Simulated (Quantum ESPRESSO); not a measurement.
The O K edge of atom 3 in GdAlO3 (Pm-3m), with 2 Al at 1.87 Å (linear, site symmetry 4/mmm), was computed in 3 ways: full core hole (charged cell), half core hole and no core hole. Program and functional: Quantum ESPRESSO XSpectra, PBEsol, without spin-orbit coupling, Lorentzian half width 0.4 eV; cells of 5 and 10 atoms (the run without a hole in the smaller).

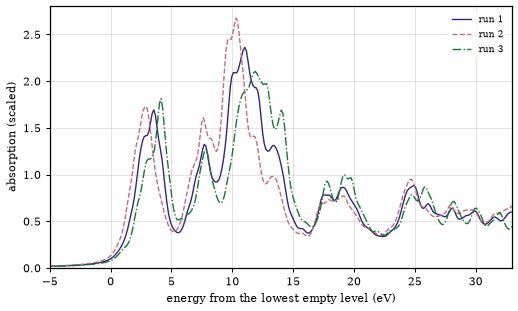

Each run is counted from its own lowest empty level or Fermi level and scaled to a mean of 1 over its first 20 eV. (XSpectra's own axis starts at xe0, in the gap; it has been shifted.)

Q: Which run is which?

Run 1: half core hole (area from −2 to 6 eV 4.8, main maxima 3.6 eV (1.69), 7.7 eV (1.32), 11.0 eV (2.36) and 13.4 eV (1.31)). Run 2: full core hole (charged cell) (area from −2 to 6 eV 5.0, main maxima 2.9 eV (1.73), 7.6 eV (1.61), 10.3 eV (2.67) and 13.4 eV (0.98)). Run 3: no core hole (area from −2 to 6 eV 4.6, main maxima 4.1 eV (1.81), 7.9 eV (1.27), 11.9 eV (2.10) and 14.0 eV (1.69)). With each curve scaled to its own mean, the area from −2 to 6 eV with the hole is 5.0 against 4.6, and the centre of weight from −1 to 20 eV moves by -1.1 eV; the shape changes all the same, by 51 % r.m.s.

Measured cost of this study's runs, whether or not they are used above (PBEsol, GdAlO3, cutoff 50 Ry), all on 4 MPI ranks of Arm Neoverse V2, shared host:

| program | run | atoms | k-mesh | core hole | wall time |
| --- | --- | --- | --- | --- | --- |
| Quantum ESPRESSO's pw.x | SCF | 5 | 7×7×7 | – | 12 s |
| Quantum ESPRESSO's xspectra.x | absorption spectrum | 5 | 6×6×6 | – | 21 s |
| Quantum ESPRESSO's pw.x | SCF | 10 | 4×4×4 | FCH | 51 s |
| Quantum ESPRESSO's xspectra.x | absorption spectrum | 10 | 5×5×5 | FCH | 73 s |
| Quantum ESPRESSO's pw.x | SCF | 10 | 4×4×4 | HCH | 61 s |
| Quantum ESPRESSO's xspectra.x | absorption spectrum | 10 | 5×5×5 | HCH | 71 s |

Each time is that of one step. Some steps read the files of earlier runs, which need not all be listed here.

[Hosts, paths, dates, database ids (printed as entryN), source tags and the programs' standing remarks are cut or masked in the printed files.]

[Lists of maxima count a maximum above −3 eV only where it reaches 4 % of the highest in the window and stands out from its surroundings by 2 % of it (1.5 % where it reaches 55 %); shoulders and weaker maxima are passed over, and of the rest the first, up to two pre-edge ones and the few strongest are named.]

[This study's Quantum ESPRESSO runs used version 7.5.]
